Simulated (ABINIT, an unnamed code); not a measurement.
**A GW run on B2O3 (Cmc2_1) in ABINIT, with inputs changed**

What do changed inputs do to GW on B2O3 (Cmc2_1)?

Main program and level: ABINIT 10.8.3; LDA and many-body steps on it, plane waves.

## (1) Set-up

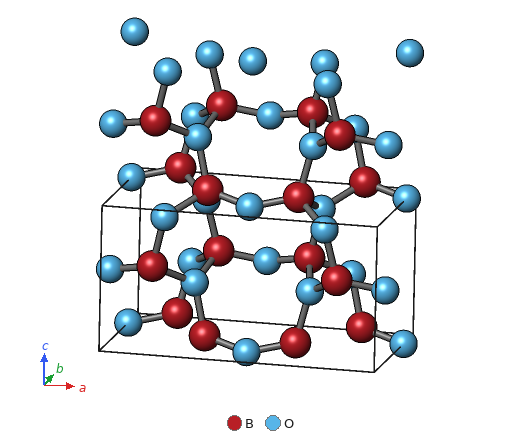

The starting structure, seen slightly off an axis (boron red, oxygen blue). 1×1×2 cells are drawn. This picture shows the conventional cell, with its axes. Bonds to atoms that aren't drawn are left out. Some periodic images of atoms are drawn too.

The cell and positions are those that the Materials Project relaxed with its own functionals (PBE, PBE+U or r2SCAN), kept fixed.

## (2) Screening, 3×3×2 mesh, 73 bands, screening to 114.3 eV

This step: ABINIT 10.8.3; RPA screening on LDA, plane waves, norm-conserving pseudopotentials.

The RPA dielectric matrix is built and inverted for each q.

run.abi reads:

```
acell 3*1.0 Angstrom
rprim 
  3.908652957500 -2.309224812200 0.000000000000
  3.908652957500 2.309224812200 0.000000000000
  0.000000000000 0.000000000000 4.133428500000
ntypat 2
znucl 5 8
natom 10
typat 1 1 1 1 2 2 2 2 2 2
xred 
  0.324448730000 0.005559930000 0.432205470000
  0.675551270000 0.994440070000 0.932205470000
  0.005559930000 0.324448730000 0.932205470000
  0.994440070000 0.675551270000 0.432205470000
  0.245118930000 0.754881070000 0.499814370000
  0.754881070000 0.245118930000 0.999814370000
  0.660523020000 0.921122190000 0.581586350000
  0.339476980000 0.078877810000 0.081586350000
  0.921122190000 0.660523020000 0.081586350000
  0.078877810000 0.339476980000 0.581586350000
pp_dirpath "pseudos"
pseudos "B.upf, O.upf"
ecut 36
ngkpt 3 3 2
nshiftk 1
shiftk 0 0 0
kptopt 1
chksymbreak 0
istwfk *1
occopt 1
irdwfk 1
optdriver 3
nband 73
ecuteps 4.2
inclvkb 2
awtr 1
symchi 1
indata_prefix "in"
outdata_prefix "out"
tmpdata_prefix "tmp"
```

The run is started by

```
$ OMP_NUM_THREADS=1 mpirun -n 4 abinit run.abi > log
```

What it wrote:

```text
.Version 10.8.3 of ABINIT. v10.8.2 released Aug 2026.

 Symmetries : space group Cm c 2_1 (# 36); Bravais oC (1-face-center ortho.)
[... echo of the input left out ...]
== DATASET  1 ==================================================================
-   mpi_nproc: 4, omp_nthreads: 1 (-1 if OMP is not activated)

--- !DatasetInfo
iteration_state: {dtset: 1, }
dimensions: {natom: 10, nkpt: 8, mband: 73, nsppol: 1, nspinor: 1, nspden: 1, mpw: 5220, }
cutoff_energies: {ecut:  36.0, pawecutdg:  -1.0, }
electrons: {nelect:   4.80000000E+01, charge:   0.00000000E+00, occopt:   1.00000000E+00, tsmear:   1.00000000E-02, }

 SCREENING: Calculation of the susceptibility and dielectric matrices

 Based on a program developped by R.W. Godby, V. Olevano, G. Onida, and L. Reining.
 Incorporated in ABINIT by V. Olevano, G.-M. Rignanese, and M. Torrent.
.Using double precision arithmetic ; gwpc =  8

[... cell and pseudopotentials left out ...]
--------------------------------------------------------------------------------

 ==== K-mesh for the wavefunctions ====
 Number of points in the irreducible wedge :     8
[... list of points left out ...]
 Together with  4 symmetry operations and time-reversal symmetry
 yields    18 points in the full Brillouin Zone.

 ==== Q-mesh for the screening function ====
 Number of points in the irreducible wedge :     8
[... list of points left out ...]
 Together with  4 symmetry operations and time-reversal symmetry
 yields    18 points in the full Brillouin Zone.

 setmesh: FFT mesh size selected  =    32x   32x   30
          total number of points  =        30720

 vcoul_init : cutoff-mode = AUXILIARY_FUNCTION
 q-points for optical limit:   1
     1)      0.000010    0.000020    0.000030

- screening: taking advantage of time-reversal symmetry
- Maximum band index for partially occupied states nbvw = 24
- Remaining bands to be divided among processors   nbcw = 49
- Number of bands treated by each node ~12

 Number of electrons calculated from density =   48.0000; Expected =   48.0000
 average of density, n =  0.095326
 r_s =    1.3580
 omega_plasma =   29.7825 [eV]

 calculating chi0 at frequencies [eV] :
  1    0.000000E+00    0.000000E+00
  2    0.000000E+00    2.978249E+01

--------------------------------------------------------------------------------
  q-point number  1        q = ( 0.000000, 0.000000, 0.000000) [r.l.u.]
--------------------------------------------------------------------------------
[... chi0 elements left out ...]
 For q-point:  0.000010 0.000020 0.000030
  dielectric constant =   2.9176
  dielectric constant without local fields =   3.0609

  Average fulfillment of the sum rule on Im[epsilon] for q-point    1 :     37.73  [%]
[... wings left out ...]
  q-point number  2        q = ( 0.333333, 0.000000, 0.000000) [r.l.u.]
--------------------------------------------------------------------------------
[... chi0 elements left out ...]
  Average fulfillment of the sum rule on Im[epsilon] for q-point    2 :     50.91  [%]

 [... 6 further q-points ...]
```

It took 43 s on 4 MPI ranks of Intel Xeon 6975P-C (Granite Rapids), shared host; peak memory 1.1 GiB.

This step gave:

```
ε∞ with local fields, on this mesh, along the program's q direction : 2.918
the same without local fields                                       : 3.061
plasma frequency                                                    : 29.78 eV
plane waves in the screening matrix                                 : 201
```

Local fields lower ε∞ by 5 %. On a Γ-centred mesh this coarse the value itself is usually too large, while a short band sum pulls it down.

## (3) Base

The self-energy is evaluated for the states that the input lists, and the levels follow from it, in one-shot runs by the linearised quasiparticle equation.

This step: G0W0 on LDA, plane waves, norm-conserving pseudopotentials.

run.abi, as its differences from that of step 2:

```diff
@@ -31,8 +31,17 @@
 irdwfk 1
-optdriver 3
+optdriver 4
 nband 73
+gwcalctyp 0
+ecutsigx 36
+symsigma 1
+nkptgw 2
+kptgw 
+  0.0000000000 0.0000000000 0.5000000000
+  0.0000000000 0.0000000000 0.0000000000
+bdgw 
+  23 26
+  23 26
 ecuteps 4.2
-inclvkb 2
-awtr 1
-symchi 1
+irdscr 1
+ppmodel 1
 indata_prefix "in"
```

What it wrote:

```text
.Version 10.8.3 of ABINIT. v10.8.2 released Aug 2026.

 Symmetries : space group Cm c 2_1 (# 36); Bravais oC (1-face-center ortho.)
[... echo of the input left out ...]
== DATASET  1 ==================================================================
-   mpi_nproc: 4, omp_nthreads: 1 (-1 if OMP is not activated)

--- !DatasetInfo
iteration_state: {dtset: 1, }
dimensions: {natom: 10, nkpt: 8, mband: 73, nsppol: 1, nspinor: 1, nspden: 1, mpw: 5220, }
cutoff_energies: {ecut:  36.0, pawecutdg:  -1.0, }
electrons: {nelect:   4.80000000E+01, charge:   0.00000000E+00, occopt:   1.00000000E+00, tsmear:   1.00000000E-02, }

 SIGMA: Calculation of the GW corrections

 Based on a program developped by R.W. Godby, V. Olevano, G. Onida, and L. Reining.
 Incorporated in ABINIT by V. Olevano, G.-M. Rignanese, and M. Torrent.
.Using double precision arithmetic ; gwpc =  8

[... cell and pseudopotentials left out ...]
--------------------------------------------------------------------------------

 ==== K-mesh for the wavefunctions ====
 Number of points in the irreducible wedge :     8
[... list of points left out ...]
 Together with  4 symmetry operations and time-reversal symmetry
 yields    18 points in the full Brillouin Zone.

 ==== Q-mesh for screening function ====
 Number of points in the irreducible wedge :     8
[... list of points left out ...]
 Together with  4 symmetry operations and time-reversal symmetry
 yields    18 points in the full Brillouin Zone.

 vcoul_init : cutoff-mode = AUXILIARY_FUNCTION
 q-points for optical limit:   1
     1)      0.000010    0.000020    0.000030
 setmesh: FFT mesh size selected  =    54x   54x   48
          total number of points  =       139968

 Number of electrons calculated from density =   48.0000; Expected =   48.0000
 average of density, n =  0.095326
 r_s =    1.3580
 omega_plasma =   29.7825 [eV]

 === KS Band Gaps ===
  >>>> For spin  1
   Minimum direct gap =   8.7260 [eV], located at k-point      :   0.0000  0.0000  0.0000
   Fundamental gap    =   8.4803 [eV], Top of valence bands at :   0.0000  0.0000  0.5000
                                       Bottom of conduction at :   0.0000  0.0000  0.0000
 SIGMA fundamental parameters:
 PLASMON POLE MODEL  1
 number of plane-waves for SigmaX                 5217
 number of plane-waves for SigmaC and W            201
 number of plane-waves for wavefunctions          5217
 number of bands                                    73
 number of independent spin polarizations            1
 number of spinorial components                      1
 number of k-points in IBZ                           8
 number of q-points in IBZ                           8
 number of symmetry operations                       4
 number of k-points in BZ                           18
 number of q-points in BZ                           18
 number of frequencies for dSigma/dE                 9
 frequency step for dSigma/dE [eV]                0.25
 number of omega for Sigma on real axis              0
 max omega for Sigma on real axis  [eV]           0.00
 zcut for avoiding poles [eV]                     0.10

 EPSILON^-1 parameters (SCR file):
 dimension of the eps^-1 matrix on file            201
 dimension of the eps^-1 matrix used               201
 number of plane-waves for wavefunctions          5217
 number of bands                                    73
 number of q-points in IBZ                           8
 number of frequencies                               2
 number of real frequencies                          1
 number of imag frequencies                          1

 matrix elements of self-energy operator (all in [eV])

 Perturbative Calculation

--- !SelfEnergy_ee
iteration_state: {dtset: 1, }
kpoint     : [   0.000,    0.000,    0.500, ]
spin       : 1
KS_gap     :    8.902
QP_gap     :   12.299
Delta_QP_KS:    3.396
data: !SigmaeeData |
     Band     E0 <VxcDFT>   SigX SigC(E0)      Z dSigC/dE  Sig(E)    E-E0       E
       23   2.829 -20.333 -26.297   4.862   0.826  -0.210 -21.244  -0.910   1.919
       24   2.829 -20.333 -26.297   4.862   0.826  -0.210 -21.244  -0.910   1.919
       25  11.732 -14.103  -7.502  -3.717   0.862  -0.160 -11.618   2.486  14.217
       26  11.732 -14.103  -7.502  -3.717   0.862  -0.160 -11.618   2.486  14.217

--- !SelfEnergy_ee
iteration_state: {dtset: 1, }
kpoint     : [   0.000,    0.000,    0.000, ]
spin       : 1
KS_gap     :    8.726
QP_gap     :   11.530
Delta_QP_KS:    2.804
data: !SigmaeeData |
     Band     E0 <VxcDFT>   SigX SigC(E0)      Z dSigC/dE  Sig(E)    E-E0       E
       23   2.556 -19.749 -25.747   4.803   0.827  -0.209 -20.738  -0.989   1.567
       24   2.584 -20.087 -25.786   4.624   0.827  -0.209 -20.976  -0.889   1.694
       25  11.310 -12.945  -7.364  -3.381   0.870  -0.149 -11.031   1.915  13.224
       26  11.836 -13.185  -6.755  -3.448   0.866  -0.154 -10.601   2.583  14.419

== END DATASET(S) ==============================================================
================================================================================

 -outvars: echo values of variables after computation  --------
           etotal      0.0000000000E+00
            nband          73
             nkpt           8
          spgroup          36
 [... the other variables as echoed above ...]

 Calculation completed.
```

Wall time 5.8 s (4 MPI ranks); peak memory 1 GiB; 22 s of CPU time.

Numbers from this step:

```
G0W0 gap on the points computed              : 11.30 eV
starting gap on the mesh                     : 8.480 eV
k of the valence top                         : 0, 0, 0.5
k of the conduction bottom                   : 0, 0, 0
Z at the valence top                         : 0.826
Z at the conduction bottom                   : 0.87
least direct G0W0 gap on the computed points : 11.53 eV
```

The gap on the mesh goes from 8.48 eV to 11.30 eV, a correction of +2.82 eV.

## (4) Broadening of the poles

run.abi, as its differences from that of step 3:

```diff
@@ -46,2 +46,3 @@
 ppmodel 1
+zcut 0.5 eV
 indata_prefix "in"
```

What it wrote:

```text
.Version 10.8.3 of ABINIT. v10.8.2 released Aug 2026.

 Symmetries : space group Cm c 2_1 (# 36); Bravais oC (1-face-center ortho.)
[... echo of the input left out ...]
== DATASET  1 ==================================================================
-   mpi_nproc: 4, omp_nthreads: 1 (-1 if OMP is not activated)

--- !DatasetInfo
iteration_state: {dtset: 1, }
dimensions: {natom: 10, nkpt: 8, mband: 73, nsppol: 1, nspinor: 1, nspden: 1, mpw: 5220, }
cutoff_energies: {ecut:  36.0, pawecutdg:  -1.0, }
electrons: {nelect:   4.80000000E+01, charge:   0.00000000E+00, occopt:   1.00000000E+00, tsmear:   1.00000000E-02, }

 SIGMA: Calculation of the GW corrections

 Based on a program developped by R.W. Godby, V. Olevano, G. Onida, and L. Reining.
 Incorporated in ABINIT by V. Olevano, G.-M. Rignanese, and M. Torrent.
.Using double precision arithmetic ; gwpc =  8

[... cell and pseudopotentials left out ...]
--------------------------------------------------------------------------------

 ==== K-mesh for the wavefunctions ====
 Number of points in the irreducible wedge :     8
[... list of points left out ...]
 Together with  4 symmetry operations and time-reversal symmetry
 yields    18 points in the full Brillouin Zone.

 ==== Q-mesh for screening function ====
 Number of points in the irreducible wedge :     8
[... list of points left out ...]
 Together with  4 symmetry operations and time-reversal symmetry
 yields    18 points in the full Brillouin Zone.

 vcoul_init : cutoff-mode = AUXILIARY_FUNCTION
 q-points for optical limit:   1
     1)      0.000010    0.000020    0.000030
 setmesh: FFT mesh size selected  =    54x   54x   48
          total number of points  =       139968

 Number of electrons calculated from density =   48.0000; Expected =   48.0000
[...]
number of omega for Sigma on real axis              0
 max omega for Sigma on real axis  [eV]           0.00
 zcut for avoiding poles [eV]                     0.50

 EPSILON^-1 parameters (SCR file):
 dimension of the eps^-1 matrix on file            201
 dimension of the eps^-1 matrix used               201
 number of plane-waves for wavefunctions          5217
 number of bands                                    73
 number of q-points in IBZ                           8
 number of frequencies                               2
 number of real frequencies                          1
 number of imag frequencies                          1

 matrix elements of self-energy operator (all in [eV])

 Perturbative Calculation

--- !SelfEnergy_ee
iteration_state: {dtset: 1, }
kpoint     : [   0.000,    0.000,    0.500, ]
spin       : 1
KS_gap     :    8.902
QP_gap     :   12.298
Delta_QP_KS:    3.396
data: !SigmaeeData |
     Band     E0 <VxcDFT>   SigX SigC(E0)      Z dSigC/dE  Sig(E)    E-E0       E
       23   2.829 -20.333 -26.297   4.862   0.826  -0.211 -21.244  -0.910   1.919
       24   2.829 -20.333 -26.297   4.862   0.826  -0.211 -21.244  -0.910   1.919
       25  11.732 -14.103  -7.502  -3.717   0.862  -0.160 -11.618   2.486  14.217
[...]
--- !SelfEnergy_ee
iteration_state: {dtset: 1, }
kpoint     : [   0.000,    0.000,    0.000, ]
spin       : 1
KS_gap     :    8.726
QP_gap     :   11.530
Delta_QP_KS:    2.804
data: !SigmaeeData |
     Band     E0 <VxcDFT>   SigX SigC(E0)      Z dSigC/dE  Sig(E)    E-E0       E
[...]
25  11.310 -12.945  -7.364  -3.381   0.870  -0.149 -11.031   1.915  13.224
       26  11.836 -13.185  -6.755  -3.448   0.866  -0.154 -10.601   2.583  14.419

== END DATASET(S) ==============================================================
================================================================================

 -outvars: echo values of variables after computation  --------
           etotal      0.0000000000E+00
            nband          73
             nkpt           8
          spgroup          36
 [... the other variables as echoed above ...]

 Calculation completed.
```

Run time: 7.5 s. Hardware: 4 MPI ranks; peak memory 0.8 GiB; 28 s of CPU time.

This step gave:

```yaml
g0w0_gap_on_the_points_computed: 11.30 eV
starting_gap_on_the_mesh: 8.480 eV
k_of_the_valence_top: 0, 0, 0.5
k_of_the_conduction_bottom: 0, 0, 0
z_at_the_valence_top: 0.826
z_at_the_conduction_bottom: 0.87
least_direct_g0w0_gap_on_the_computed_points: 11.53 eV
```

Against G0W0 in ABINIT (3×3×2 mesh, 73 bands, screening to 114.3 eV, Godby-Needs plasmon pole), the gap moves by +0.000 eV.

## (5) Side by side

Times are wall times on 4 MPI ranks of Intel Xeon 6975P-C (Granite Rapids), shared host, good to a factor of about two. A run's time includes the screening step that it read.

```
                    run   mesh  bands  screening cutoff (eV)  DFT gap (eV)  gap on the mesh (eV)  direct (eV)  ε∞ used  time
                   base  3×3×2     73                  114.3         8.480                11.305       11.530     2.92  49 s
broadening of the poles  3×3×2     73                  114.3         8.480                11.305       11.530     2.92  51 s
```

## (6) Results

```
base                    : 11.305 eV
broadening of the poles : 11.305 eV
known limits            : not at the basis limit; coarse k mesh
```

What this shows: Broadening of the poles: no change against base (keys changed: zcut). Bands and cutoff are finite, so the gap is not at the basis limit. The miss can reach some tenths of an eV and take either sign; the mesh is an error of its own. In the G0W0 runs levels were corrected at 2 k points alone, so a gap called «on the mesh» is the least over those, and an edge elsewhere would be missed. The 3×3×2 mesh is coarse for this cell, which bears on the long-range parts of exchange and screening.

[Paths, hosts, dates, memory and timing lines, banners, echoed tables and standing remarks are left out of the program output.]

[Logs are printed without paths, hosts, clocks, repeated set-up lines and the standing remarks that a program may print on its own settings, such as how far it seeks lower states.]

[Runs of the session that timed out or met a known fault of the program may be left out.]

[Hosts, paths, dates, database ids (printed as entryN), source tags and the programs' standing remarks are cut or masked in the printed files.]

[G0W0 gaps are taken among the corrected bands and points alone; a level outside them can change the order at an edge.]

[Where the unnamed code stands beside ABINIT at settings called matched, ABINIT's density can come from a denser mesh and the files from another edition; pairs whose starting gaps differed by over 0.03 eV were left out, so agreement reads better than it is.]
